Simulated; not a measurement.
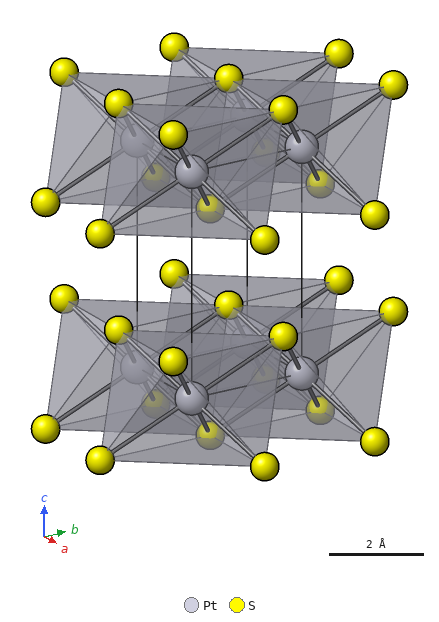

*The structure as given in the input (polyhedral view of the cell of the calculation, seen slightly off an axis; polyhedra are completed across the faces of the cell).*

# Run report: PtS2, single-point calculation

PtS2 (3 atoms in the cell), computed with DFT, PBE, plane waves, PAW, spin-orbit coupling, Ueff = 2 eV on Pt d.

The structure derives from an entry of the Crystallography Open Database. Figures and captions count atoms from 1; the log counts them from 0 in places.

Input:
```yaml
crystal:
  lattice:
    - [3.579995966293, 1.366026512191e-10, 0.0]
    - [-1.789997983265, 3.100367452188, 0.0]
    - [0.0, 0.0, 4.9357513829]
  atoms:
    - { symbol: Pt, position: [0.0, 0.0, 0.0] }
    - { symbol: S, position: [0.3333333333333, 0.6666666666667, 0.2455451524] }
    - { symbol: S, position: [0.6666666666667, 0.3333333333333, 0.7544548476] }
basis:
  ecutwfc: 420
  ecutrho_ratio: 4
kpoints:
  mp_grid: { grid: [8, 8, 6] }
hamiltonian:
  xc: pbe
  hubbard: { sites: [{ species: Pt, l: d, u_eff: 2.0 }], double_counting: amf }
scf:
  occupations: { method: gaussian, width: 0.05 }
output:
  forces: true
  stress: true
  write_density: true
  write_potential: true
  elf: true
  volumetric_format: npy
magnetization:
  noncollinear: true
  spin_orbit: true
```

Launch command:
```bash
dft run input.yaml --threads 4 --pin off --max-ram 9216MiB --backend cpu --events-out ev --progress --plain --runs-dir out
```

Log:
```
Pt: projections on atomic orbitals take those of the free atom [Kr 4d10 4f14] 5s2 5p6 5d9 6s1, of charge +0.00 (hamiltonian.pseudopotentials.projection_atoms); the dataset's partial waves leave at most 4.2e-6 of an orbital's norm unspanned inside its sphere
S: projections on atomic orbitals take those of the free atom [Ne] 3s2 3p4, of charge +0.00 (hamiltonian.pseudopotentials.projection_atoms); the dataset's partial waves leave at most 1.5e-11 of an orbital's norm unspanned inside its sphere
Engine: dft, x86_64-unknown-linux-gnu
Pseudopotentials: kind: paw_fr
Pseudopotential: Pt, paw_fr, valence charge 18, recommended cutoff 420 eV (normal), Pt.paw#standard-fr
Pseudopotential: S, paw_fr, valence charge 6, recommended cutoff 420 eV (normal), S.paw#standard-fr
Functional definition: PBE
  parameter kappa = 0.804
  parameter beta = 0.06672455060314922
  exchange = pbe_x(kappa = kappa, mu = beta*pi^2/3)
  correlation = pbe_c(beta = beta)
non-collinear run that drives no moment, with spin-orbit: no starting moment large enough to seed its density (crystal.atoms[].spin), no starting occupations that ask for one, no magnetisation constraint and no magnetic field, so the semilocal B_xc is pinned to zero
Crystal: 3 atoms, lattice volume = 54.783 Å³
Basis set: ecut = 420 eV, 1055 PW (Γ), exchange–correlation on 48×48×72 points (8 copies of the dense FFT grid, shifted against one another)
Bands: 38, of which v1, the nominal top of the filled ones, is band 30 counted from 1 (29 counted from 0)
Symmetry: 12 space group operations + 12 with time reversal
Magnetic group: BNS 164.86 (UNI 1316), of the structure as read, at distance tolerance 3.8e-5 Å
k-points: 50 of 384
Projection manifold: j_resolved (fully-relativistic pseudo-atomic orbitals)
Non-local potential: Pt, projectors of the file, l = 0: 3, l = 1: 4, l = 2: 4, l = 3: 2
Non-local potential: S, projectors of the file, l = 0: 2, l = 1: 4, l = 2: 4
PAW form: soft (Blöchl's): semilocal exchange-correlation on the pseudo side does not see the compensation charge
PAW one-centre angular grid: Pt, 590 points (default); XC on 64 Gauss nodes
PAW one-centre angular grid: S, 110 points (default); XC on 64 Gauss nodes
Initial density: superposition of atomic densities (chi_scale 0.1, normalization cell, long waves kept (reshape's long-wave potential 0.01 eV rms))
Initial wavefunctions: pseudopotential atomic-orbital guess
Functional: x = pbe(κ = 0.804, μ = 0.2195149727645171), c = pbe(β = 0.06672455060314922)
SCF iter   1: F=—  HF=-14363.383524 eV  |F-HF|=—  |Δ(HF+E_count)|=         —  Δρ=8.14e-2  dr2=3.10e0  dr2_m=0.00e0 (ungated)  ethr=3.10e-3  |M|=0.00e0 ∫|m|=0.00e0 μB  |m|>n=0.0e0 m-floor=0.0e0 τ_xc=0.0e0  β_m=0.30  ⟨swp⟩=7.9  Hψ=9466  notcnv=0
preconditioner: auto → Resta (q_TF=auto, 2.468 Å⁻¹)  ε∞=7.1  [insulator: Δε(μ)=1.181 eV  Ē_g=9.558 eV  σ=0.050 eV  W_gap=1.00  n_scr=20 (ndim 8)  ℏωp=23.5 eV  f_vac=0.001  D(μ)=0.00/eV (n_scr^D=0)  ε∞_Penn≈7.1]
spin=Noncollinear: Resta preconditioning applied to the charge; magnetization (m_x, m_y, m_z) channels mix plain (no charge-response kernel on spin).
SCF iter   2: F=—  HF=-14363.042756 eV  |F-HF|=—  |Δ(HF+E_count)|=   3.41e-1  Δρ=4.54e-2  dr2=5.32e-1  dr2_m=0.00e0 (ungated)  ethr=3.10e-3  |M|=0.00e0 ∫|m|=0.00e0 μB  |m|>n=0.0e0 m-floor=0.0e0 τ_xc=0.0e0  β_m=0.42  ⟨swp⟩=2.3  Hψ=3254  notcnv=0  defer=200
SCF iter   3: F=—  HF=-14363.051335 eV  |F-HF|=—  |Δ(HF+E_count)|=   8.58e-3  Δρ=1.90e-2  dr2=6.67e-2  dr2_m=0.00e0 (ungated)  ethr=1.77e-3  |M|=0.00e0 ∫|m|=0.00e0 μB  |m|>n=0.0e0 m-floor=0.0e0 τ_xc=0.0e0  β_m=0.69  ⟨swp⟩=2.5  Hψ=2702  notcnv=0  defer=200
SCF iter   4: F=—  HF=-14363.064768 eV  |F-HF|=—  |Δ(HF+E_count)|=   1.34e-2  Δρ=1.43e-3  dr2=1.45e-3  dr2_m=0.00e0 (ungated)  ethr=2.22e-4  |M|=0.00e0 ∫|m|=0.00e0 μB  |m|>n=0.0e0 m-floor=0.0e0 τ_xc=0.0e0  β_m=0.81  ⟨swp⟩=2.0  Hψ=2404  notcnv=0  defer=200
SCF iter   5: F=—  HF=-14363.065482 eV  |F-HF|=—  |Δ(HF+E_count)|=   7.14e-4  Δρ=6.29e-4  dr2=3.08e-4  dr2_m=0.00e0 (ungated)  ethr=4.85e-6  |M|=0.00e0 ∫|m|=0.00e0 μB  |m|>n=0.0e0 m-floor=0.0e0 τ_xc=0.0e0  β_m=0.91  ⟨swp⟩=2.3  Hψ=2690  notcnv=0  defer=200
SCF iter   6: F=—  HF=-14363.065676 eV  |F-HF|=—  |Δ(HF+E_count)|=   1.94e-4  Δρ=1.23e-4  dr2=8.32e-6  dr2_m=0.00e0 (ungated)  ethr=1.03e-6  |M|=0.00e0 ∫|m|=0.00e0 μB  |m|>n=0.0e0 m-floor=0.0e0 τ_xc=0.0e0  β_m=0.95  ⟨swp⟩=2.0  Hψ=2662  notcnv=0  defer=200
SCF iter   7: F=—  HF=-14363.065689 eV  |F-HF|=—  |Δ(HF+E_count)|=   1.26e-5  Δρ=2.28e-5  dr2=2.53e-7  dr2_m=0.00e0 (ungated)  ethr=2.77e-8  |M|=0.00e0 ∫|m|=0.00e0 μB  |m|>n=0.0e0 m-floor=0.0e0 τ_xc=0.0e0  β_m=0.98  ⟨swp⟩=2.0  Hψ=2824  notcnv=0  defer=200
SCF iter   8: F=-14363.065689 eV  HF=-14363.065689 eV  |F-HF|=2.05e-8  |Δ(HF+E_count)|=   4.63e-7  Δρ=4.21e-6  dr2=1.32e-8  dr2_m=0.00e0 (ungated)  ethr=3.33e-10  |M|=0.00e0 ∫|m|=0.00e0 μB  |m|>n=0.0e0 m-floor=0.0e0 τ_xc=0.0e0  ⟨swp⟩=14.2  Hψ=13938  notcnv=0
SCF 1 converged in 8 iterations: F = -14363.065689 eV  dr2 = 1.32e-8
  greatest PAW one-centre occupation: 1.000 electrons in one spin orbital (limit 2), on the Pt atom at site 0 (counted from 0), in its partial waves of l = 0
SCF converged after 8 iterations
Magnetization: |M| = 0.0000 μB,  M = (+0.0000, +0.0000, +0.0000) μB
Absolute magnetization: 0.0000 μB (∫|m|)
  site 0: m = (+0.0000, +0.0000, +0.0000) μB, |m| = 0.0000 μB  (R = 0.99 Å)
  site 1: m = (+0.0000, +0.0000, +0.0000) μB, |m| = 0.0000 μB  (R = 0.99 Å)
  site 2: m = (+0.0000, +0.0000, +0.0000) μB, |m| = 0.0000 μB  (R = 0.99 Å)
Free energy (F): -14363.065689 eV
Harris-Foulkes:  -14363.065689 eV  (|F-HF|=2.05e-8)
Internal energy: -14363.065689 eV  (E = F + TS)
E sigma→0 (E₀):  -14363.065689 eV
Fermi energy:    11.533655 eV
--- Per-component energies (eV) ---
  E_band       = -323.195442
  E_kinetic    = 849.639589
  E_local      = -2976.287156  (includes V_loc(G=0)·N_el)
  E_nonlocal   = 243.375209
  E_hartree    = 1165.609022
  E_xc         = -456.214159
  E_vxc        = -478.127460  (∫ρ·V_xc dr)
  E_hubbard    = -0.252401  (on-site DFT+U / exact-exchange correction)
  E_vhub       = -0.504802  (the Hubbard potential's part of the band-sum identity)
  E_paw        = -10680.096933  (= ΣΔE_a)
  E_vpaw       = -292.506886  (= ΣTr[D̂ρ^β])
  E_aug_tail   = 0.000158  (compensation charges beyond the density's cutoff)
  E_ewald      = -2508.839019
  E_smearing   = -0.000000  (= −TS)
  E_closure    = 0.000000  (closes the sum)
  Σ components = -14363.065689   (vs F -14363.065689, Δ=0.00e0)
DFT+U double counting: amf (around mean field; hamiltonian.hubbard.double_counting)
--- Hubbard shell moments (per corrected site; Tr N, ν in electrons; μ in μ_B) ---
  shell 0: Tr N=8.5043  μ_S=(-0.0000, -0.0000, +0.0000)  μ_L=(+0.0000, +0.0000, -0.0000)  μ=(-0.0000, -0.0000, -0.0000)  ν=0.1254 along (-0.000, +0.000, +1.000)
--- Forces (eV/Å), atoms counted from 1 ---
  atom   1  Pt     0.00000000    -0.00000000     0.00000000
  atom   2  S     -0.00000000     0.00000000     0.09367601
  atom   3  S      0.00000000     0.00000000    -0.09367601
  max |Σ_I F_I| component: 2.31e-18 eV/Å
--- Stress (GPa, compression-positive) ---
        3.022702       0.000000      -0.000000
       -0.000000       3.022702      -0.000000
       -0.000000      -0.000000       3.675407
  P = ⅓ Tr σ = 3.2403 GPa (32.403 kbar)
--- Band table (eV; the first three rows and the last of 50) ---
  k-point 0: bands = ["-88.4113", "-88.4113", "-53.7384", "-53.7384", "-38.7890", "-38.7890", "-38.7073", "-38.7073", "-4.2120", "-4.2120", "-1.1880", "-1.1880", "3.9357", "3.9357", "4.2107", "4.2107", "4.7910", "4.7910", "6.7522", "6.7522", "7.1737", "7.1737", "8.9110", "8.9110", "9.7654", "9.7654", "10.0275", "10.0275", "11.2158", "11.2158", "12.8858", "12.8858", "13.1794", "13.1794", "15.4151", "15.4151", "16.3450", "16.3450"]
  k-point 1: bands = ["-88.4113", "-88.4113", "-53.7384", "-53.7384", "-38.7890", "-38.7890", "-38.7073", "-38.7073", "-4.1208", "-4.1208", "-1.4260", "-1.4260", "4.2196", "4.2196", "4.2317", "4.2317", "4.8297", "4.8297", "6.7630", "6.7630", "7.1632", "7.1632", "8.8569", "8.8569", "9.6894", "9.6894", "9.9370", "9.9370", "10.8136", "10.8136", "13.0572", "13.0572", "13.3381", "13.3381", "15.5943", "15.5943", "16.8069", "16.8069"]
  k-point 2: bands = ["-88.4113", "-88.4113", "-53.7384", "-53.7384", "-38.7890", "-38.7890", "-38.7074", "-38.7074", "-3.8945", "-3.8945", "-1.9083", "-1.9083", "4.2376", "4.2376", "4.6428", "4.6428", "5.1226", "5.1226", "6.8167", "6.8167", "7.1427", "7.1427", "8.6280", "8.6280", "9.5481", "9.5481", "9.7734", "9.7734", "10.1231", "10.1231", "13.4006", "13.4006", "13.6753", "13.6753", "16.0737", "16.0737", "17.6144", "17.6144"]
  k-point 49: bands = ["-88.4109", "-88.4109", "-53.7414", "-53.7414", "-38.8090", "-38.8090", "-38.7111", "-38.7111", "-2.1073", "-2.1073", "-1.9491", "-1.9491", "4.1342", "4.1342", "4.6603", "4.6603", "5.3488", "5.3488", "6.4144", "6.4144", "6.6507", "6.6507", "7.3414", "7.3414", "7.6653", "7.6653", "8.8769", "8.8769", "9.0283", "9.0283", "13.0687", "13.0687", "13.4269", "13.4269", "17.5474", "17.5474", "18.1727", "18.1727"]
Occupation matrices written to [file]
```

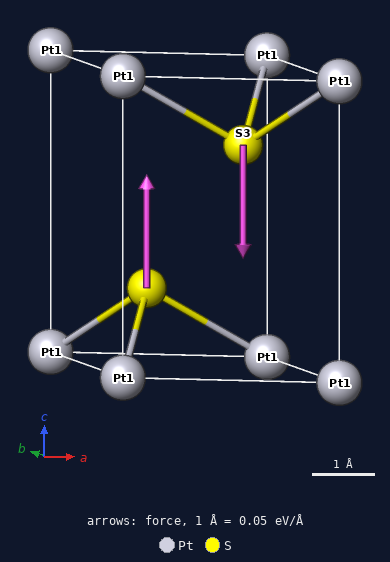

*Forces on the atoms as pink arrows (ball-and-stick view of the cell of the calculation, seen slightly off an axis; atoms are numbered from 1 in the order of the input).*

The largest act on S2, S3 (0.09 eV/Å). The geometry is not a stationary point of this energy.

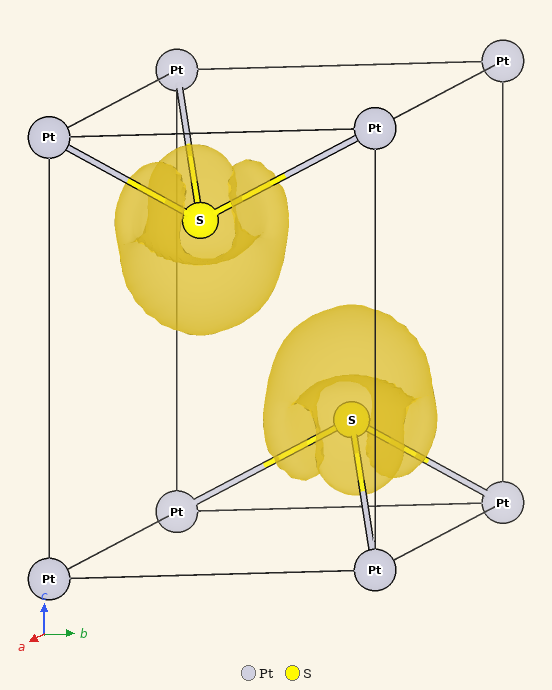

*Isosurface of the ELF at 0.8 (yellow), seen slightly off an axis. Core shells and regions of very low density are left out. Sticks mark near contacts. The outline is the cell set on symmetry axes.*

Profiles from the grid: Pt–S (2.40 Å): the ELF is about 0.45 at the midpoint. In a PAW calculation such maps are meaningful between the atoms, not at the nuclei.

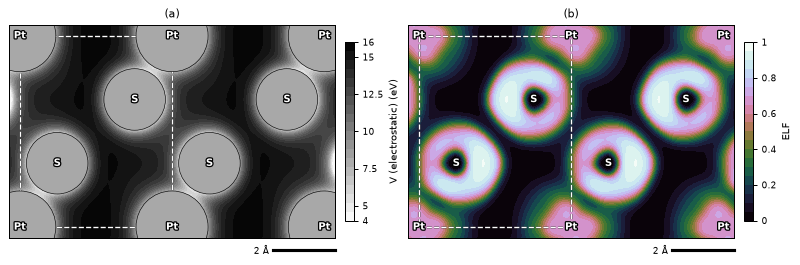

*(a) electrostatic potential (local pseudopotential plus Hartree) felt by an electron; (b) electron localisation function on the (110) plane of the conventional cell. Grey discs, where drawn, cover atomic cores.*

Atoms in the plane: Pt and S. Pt–S (2.40 Å): the ELF is about 0.45 at the midpoint. The strong features right at Pt lie inside the PAW spheres (semicore, d or f shells) and say nothing about bonding. Outside the cores the potential energy rises away from the atoms and is highest about 2.4 Å from the nearest atoms; outside the discs it spans about 11 eV, and its zero is arbitrary.

Summary:

```csv
quantity,value
outcome,converged
space group (tolerance 0.01 Å),P-3m1 (164)
electrons treated,30
free energy,−14363.0657 eV
Fermi energy,11.534 eV
gap on the k-point mesh,0.64 eV
net moment of the cell,0.00 μB
integrated absolute moment,0.00 μB
pressure,3.24 GPa
largest force (length of the vector),0.094 eV/Å
hardware,"4 threads of Intel Xeon @ 2.50GHz (Skylake/Cascade Lake), 189 GiB of memory available, shared host"
wall time,17 s (CPU time 61 s)
peak memory,0.72 GiB
```

Notes:

Settings chosen away from the usual ones: hamiltonian.hubbard = {"sites": [{"species": "Pt", "l": "d", "u_eff": 2.0}], "double_counting": "amf"}.
